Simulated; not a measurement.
**Single-point calculation of AlGaN2**

The run: single-point calculation of AlGaN2 (P3m1, 8 atoms in the cell). Method and program: DFT LDA, scalar-relativistic, plane waves, PAW, no spin polarisation.

The structure derives from a Materials Project entry. It belongs to a series of runs on one base structure; here: the crystal opened by +1.00 A across the cut. Figures and captions count atoms from 1; the log counts them from 0 in places.

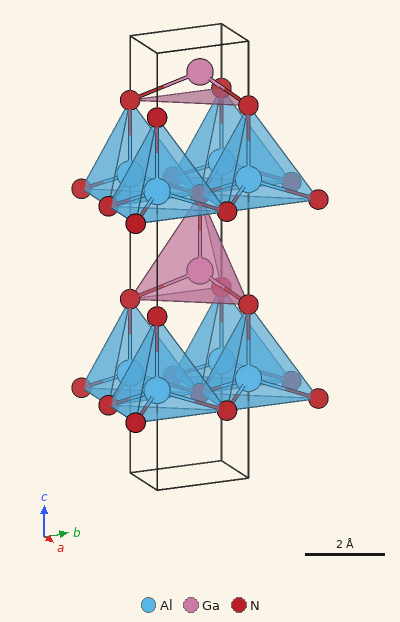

*The structure as given in the input (polyhedral view of the cell of the calculation, set on other vectors, seen slightly off an axis; polyhedra are completed across the faces of the cell). An atom can appear more than once, as a periodic image.*

**Summary**

```csv
quantity,value
outcome,converged
space group (tolerance 0.01 Å),P3m1 (156)
electrons treated,52
free energy,−9941.7718 eV
Fermi energy,8.049 eV
gap on the k-point mesh,0.44 eV
pressure,−7.92 GPa
largest force (length of the vector),2.130 eV/Å
hardware,"2 threads of Oxide Virtual Turin-like (Zen 5), 32 GiB of memory available, shared host"
wall time,3.8 s (CPU time 6.9 s)
peak memory,0.41 GiB
```

**The input**
```yaml
crystal:
  lattice:
    - [-3.1452826441, 0.0, 0.0]
    - [-1.5726413221, -2.7238946718, 0.0]
    - [0.0, 0.0, 11.19378746]
  atoms:
    - { symbol: Al, position: [0.0, 0.0, 0.3163484313] }
    - { symbol: Al, position: [0.0, 0.0, 0.7716807974] }
    - { symbol: Ga, position: [0.6666666667, 0.6666666667, 0.0877308039] }
    - { symbol: Ga, position: [0.6666666667, 0.6666666667, 0.54306317] }
    - { symbol: "N", position: [0.6666666667, 0.6666666667, 0.8229238427] }
    - { symbol: "N", position: [0.6666666667, 0.6666666667, 0.3675914766] }
    - { symbol: "N", position: [0.0, 0.0, 0.1473721405] }
    - { symbol: "N", position: [0.0, 0.0, 0.6027045067] }
basis:
  ecutwfc: 420
kpoints:
  mp_grid: { grid: [8, 8, 3] }
hamiltonian:
  xc: lda
scf:
  occupations: { method: gaussian, width: 0.05 }
output:
  forces: true
  stress: true
  eigenvalues: true
  write_density: true
  write_potential: true
  elf: true
  volumetric_format: npy
```

Command:
```bash
dft run input.yaml --threads 2 --pin off --max-ram 5120MiB --backend cpu --events-out ev --progress --plain --runs-dir out
```

**The program's output**
```
Engine: dft, x86_64-unknown-linux-gnu
Pseudopotentials: kind: paw
Pseudopotential: Al, paw, valence charge 3, recommended cutoff 420 eV (normal), Al.paw
Pseudopotential: Ga, paw, valence charge 13, recommended cutoff 420 eV (normal), Ga.paw
Pseudopotential: N, paw, valence charge 5, recommended cutoff 420 eV (normal), N.paw
Functional definition: SPW92
  exchange = slater_x
  correlation = pw_c
Crystal: 8 atoms, lattice volume = 95.902 Å³
Basis set: ecut = 420 eV, 1873 PW (Γ)
Bands: 34, of which v1, the nominal top of the filled ones, is band 26 counted from 1 (25 counted from 0)
Symmetry: 6 space group operations
Space group: P3m1 (ITA 156), of the structure as read, at distance tolerance 4.6e-5 Å
k-points: 25 of 192 (time reversal used)
Non-local potential: Al, projectors of the file, l = 0: 2, l = 1: 2, l = 2: 1
Non-local potential: Ga, projectors of the file, l = 0: 2, l = 1: 2, l = 2: 3, l = 3: 1
Non-local potential: N, projectors of the file, l = 0: 2, l = 1: 2, l = 2: 1
PAW form: soft (Blöchl's): semilocal exchange-correlation on the pseudo side does not see the compensation charge
PAW frozen core: Al, regenerated for the run's functional, and the local potential with it (the file was generated under x = pbe(κ = 0.804, μ = 0.2195149727645171), c = pbe(β = 0.06672455060314922))
PAW frozen core: Ga, regenerated for the run's functional, and the local potential with it (the file was generated under x = pbe(κ = 0.804, μ = 0.2195149727645171), c = pbe(β = 0.06672455060314922))
PAW frozen core: N, regenerated for the run's functional, and the local potential with it (the file was generated under x = pbe(κ = 0.804, μ = 0.2195149727645171), c = pbe(β = 0.06672455060314922))
PAW one-centre angular grid: Al, 110 points (default); XC on 64 Gauss nodes
PAW one-centre angular grid: Ga, 590 points (default); XC on 64 Gauss nodes
PAW one-centre angular grid: N, 110 points (default); XC on 64 Gauss nodes
Initial density: superposition of atomic densities (neutral atoms: chi_scale 0, normalization atom), corrected by the library's trained network
Initial wavefunctions: pseudopotential atomic-orbital guess
Functional: x = slater, c = lda
SCF iter   1: F=—  HF=-9941.841098 eV  |F-HF|=—  |Δ(HF+E_count)|=         —  Δρ=1.64e-2  dr2=4.02e-1  ethr=1.77e-3  ⟨swp⟩=6.3  Hψ=3698  notcnv=0  defer=14
preconditioner: auto → Resta (q_TF=auto, 2.464 Å⁻¹)  ε∞=4.3  [insulator: Δε(μ)=0.229 eV  Ē_g=15.008 eV  σ=0.050 eV  W_gap=1.00  n_scr=26 (ndim 8)  ℏωp=27.3 eV  f_vac=0.006  D(μ)=0.00/eV (n_scr^D=0)  ε∞_Penn≈4.3]
SCF iter   2: F=—  HF=-9941.779598 eV  |F-HF|=—  |Δ(HF+E_count)|=   6.15e-2  Δρ=5.08e-3  dr2=3.39e-2  ethr=7.73e-4  ⟨swp⟩=2.0  Hψ=1127  notcnv=0  defer=71
SCF iter   3: F=—  HF=-9941.772450 eV  |F-HF|=—  |Δ(HF+E_count)|=   7.15e-3  Δρ=1.48e-3  dr2=2.00e-3  ethr=6.52e-5  ⟨swp⟩=2.2  Hψ=1093  notcnv=0  defer=79
SCF iter   4: F=—  HF=-9941.771930 eV  |F-HF|=—  |Δ(HF+E_count)|=   5.19e-4  Δρ=4.26e-4  dr2=2.37e-4  ethr=3.85e-6  ⟨swp⟩=2.1  Hψ=1290  notcnv=0  defer=79
SCF iter   5: F=—  HF=-9941.771799 eV  |F-HF|=—  |Δ(HF+E_count)|=   1.31e-4  Δρ=1.52e-4  dr2=3.25e-5  ethr=4.56e-7  ⟨swp⟩=2.0  Hψ=1359  notcnv=0  defer=79
SCF iter   6: F=—  HF=-9941.771787 eV  |F-HF|=—  |Δ(HF+E_count)|=   1.18e-5  Δρ=5.93e-5  dr2=6.94e-6  ethr=6.24e-8  ⟨swp⟩=2.0  Hψ=1348  notcnv=0  defer=79
SCF iter   7: F=—  HF=-9941.771785 eV  |F-HF|=—  |Δ(HF+E_count)|=   2.43e-6  Δρ=1.01e-5  dr2=2.13e-7  ethr=1.33e-8  ⟨swp⟩=2.0  Hψ=1031  notcnv=0  defer=79
SCF iter   8: F=-9941.771785 eV  HF=-9941.771785 eV  |F-HF|=3.39e-9  |Δ(HF+E_count)|=   4.63e-8  Δρ=3.00e-6  dr2=6.59e-9  ethr=1.92e-10  ⟨swp⟩=14.4  Hψ=5922  notcnv=0
SCF 1 converged in 8 iterations: F = -9941.771785 eV  dr2 = 6.59e-9
  greatest PAW one-centre occupation: 0.996 electrons in one spin orbital (limit 2), on the Ga atom at site 2 (counted from 0), in its partial waves of l = 2
```

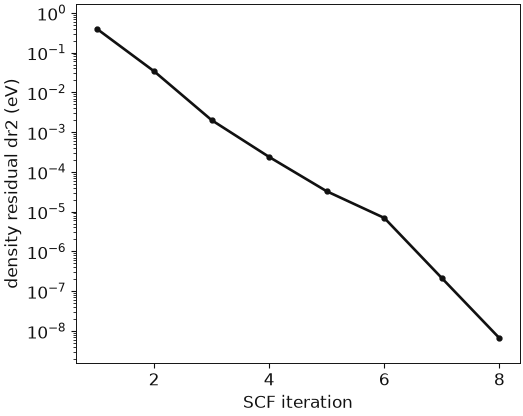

*Convergence of the self-consistent field: density residual dr2 against the SCF iteration.*

The residual falls at every step.

```
SCF converged after 8 iterations
Free energy (F): -9941.771785 eV
Harris-Foulkes:  -9941.771785 eV  (|F-HF|=3.39e-9)
Internal energy: -9941.771785 eV  (E = F + TS)
E sigma→0 (E₀):  -9941.771785 eV
Fermi energy:    8.048725 eV
--- Per-component energies (eV) ---
  E_band       = -86.881100
  E_kinetic    = 804.326871
  E_local      = -5681.108830  (includes V_loc(G=0)·N_el)
  E_nonlocal   = 1069.578590
  E_hartree    = 2564.985901
  E_xc         = -453.636532
  E_vxc        = -479.379215  (∫ρ·V_xc dr)
  E_paw        = -5193.165406  (= ΣΔE_a)
  E_vpaw       = -930.267272  (= ΣTr[D̂ρ^β])
  E_aug_tail   = 0.000193  (compensation charges beyond the density's cutoff)
  E_ewald      = -3056.641140
  E_core_change = 3.888569  (= ΣΔE_core)
  E_smearing   = -0.000000  (= −TS)
  E_closure    = -0.000000  (closes the sum)
  Σ components = -9941.771785   (vs F -9941.771785, Δ=0.00e0)
--- Forces (eV/Å), atoms counted from 1 ---
  atom   1  Al    -0.00000000     0.00000000     0.90063528
  atom   2  Al     0.00000000    -0.00000000     2.12967651
  atom   3  Ga    -0.00000000     0.00000000    -1.06958406
  atom   4  Ga     0.00000000     0.00000000     0.87368668
  atom   5  N     -0.00000000     0.00000000     0.05923854
  atom   6  N      0.00000000     0.00000000    -0.70242334
  atom   7  N     -0.00000000     0.00000000    -1.07609994
  atom   8  N     -0.00000000    -0.00000000    -1.11504046
  max |Σ_I F_I| component: 8.92e-5 eV/Å
--- Stress (GPa, compression-positive) ---
       -5.327220      -0.000000       0.000000
        0.000000      -5.327220       0.000000
       -0.000000       0.000000     -13.095386
  P = ⅓ Tr σ = -7.9166 GPa (-79.166 kbar)
--- Band table (eV; the first three rows and the last of 25) ---
  k-point 0: bands = ["-9.3465", "-8.2541", "-7.7589", "-7.5560", "-7.5560", "-7.3170", "-7.3170", "-7.1001", "-6.2648", "-6.2648", "-6.0131", "-6.0131", "-5.8669", "-4.9695", "0.3325", "2.1967", "4.3054", "5.3481", "5.3481", "5.7056", "5.7056", "6.8587", "6.9601", "6.9601", "7.8220", "7.8220", "8.2656", "11.2500", "11.7815", "12.2250", "14.3250", "16.0014", "16.4770", "16.4770"]
  k-point 1: bands = ["-9.3460", "-8.2546", "-7.7625", "-7.5560", "-7.5560", "-7.3169", "-7.3169", "-7.1006", "-6.2648", "-6.2648", "-6.0131", "-6.0131", "-5.8383", "-5.0026", "0.4562", "1.9118", "4.7652", "5.3483", "5.3483", "5.7052", "5.7052", "6.2739", "6.9604", "6.9604", "7.8220", "7.8220", "8.7419", "10.7766", "12.0025", "12.3471", "14.2742", "16.0303", "16.4742", "16.4742"]
  k-point 2: bands = ["-9.2300", "-8.1128", "-7.6820", "-7.5393", "-7.5302", "-7.3368", "-7.3149", "-6.9951", "-6.2364", "-6.2316", "-6.0451", "-6.0132", "-5.7315", "-4.8353", "0.5434", "2.2167", "4.0432", "4.6025", "5.0787", "5.0990", "5.5543", "5.9296", "6.7179", "6.7336", "7.2479", "7.7038", "8.8986", "11.6754", "12.2989", "12.9655", "14.7951", "14.8751", "16.0791", "16.3280"]
  k-point 24: bands = ["-8.7699", "-7.4793", "-7.4176", "-7.3955", "-7.3437", "-7.2952", "-6.9745", "-6.1786", "-6.0997", "-6.0092", "-5.5335", "-5.4054", "-4.1840", "-3.8376", "0.0541", "1.1888", "1.6088", "1.8922", "2.6808", "3.4011", "3.7105", "4.0623", "4.5521", "5.1980", "5.8145", "7.1497", "10.1176", "11.8802", "12.8106", "13.6155", "14.1662", "14.5612", "14.9433", "15.2993"]
```

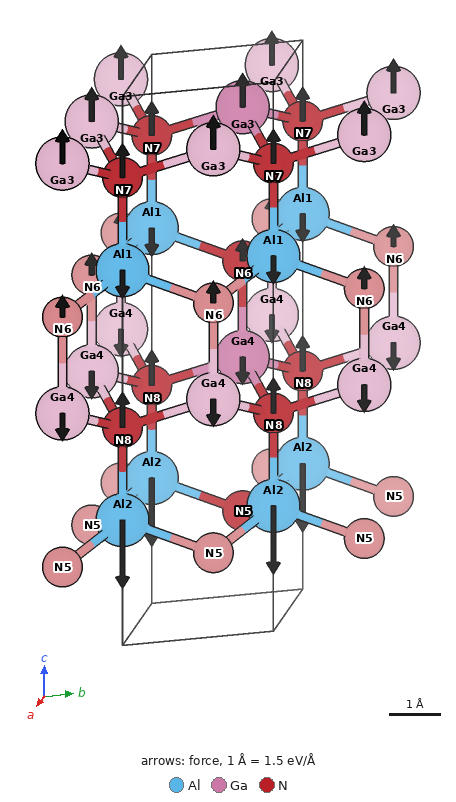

*Forces on the atoms as black arrows (ball-and-stick view of the cell of the calculation, set on other vectors, seen slightly off an axis; neighbours outside the cell are drawn fainter; atoms are numbered from 1 in the order of the input); the smallest are left out.*

The largest act on Al2 (2.13 eV/Å); N8 (1.12 eV/Å); N7 (1.08 eV/Å); Ga3 (1.07 eV/Å), among others. The geometry is not a stationary point of this energy.

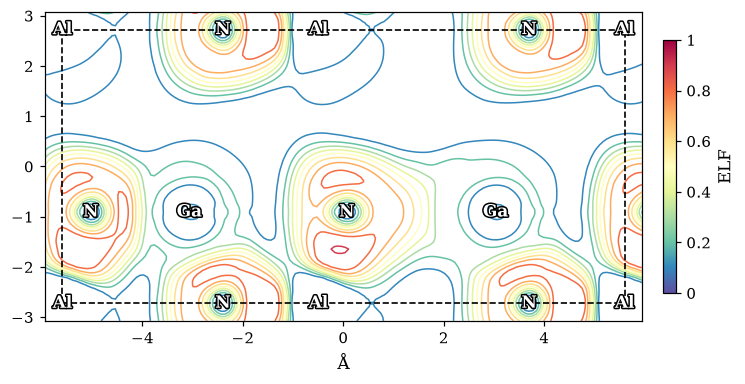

*ELF on the (110) plane of the conventional cell.*

The section cuts through Al, Ga and N sites. Al–N (1.89 Å): the ELF is about 0.90 at the midpoint. Ga–N (1.93 Å): the ELF is about 0.50 at the midpoint. The fields are those of the smooth PAW valence density.

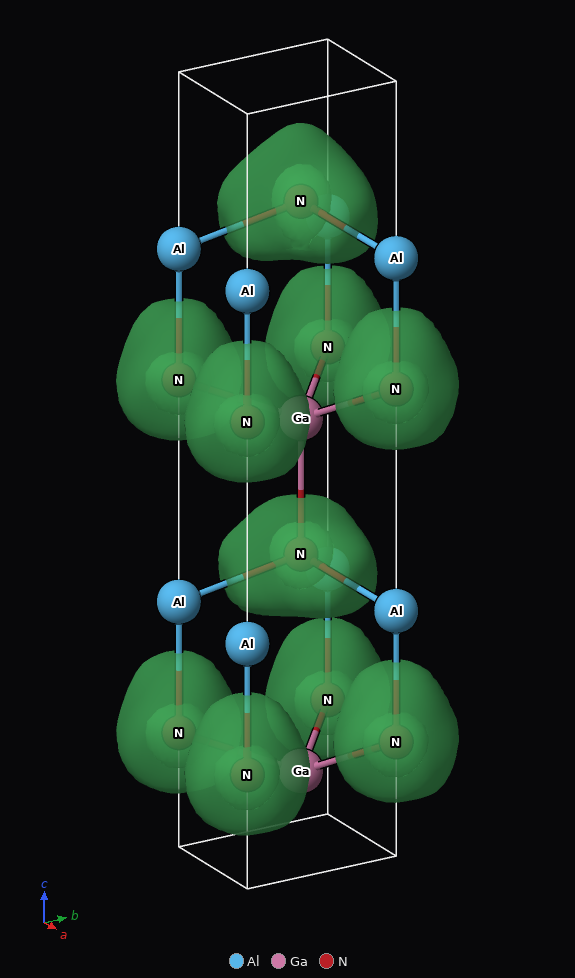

*Isosurface of the electron localisation function at 0.7 (green), seen slightly off an axis. Core shells and regions of very low density are left out. Sticks mark near contacts. The outline is the cell set on symmetry axes.*

Values along the shortest contacts: Al–N (1.89 Å): the ELF is about 0.90 at the midpoint. Ga–N (1.93 Å): the ELF is about 0.50 at the midpoint.
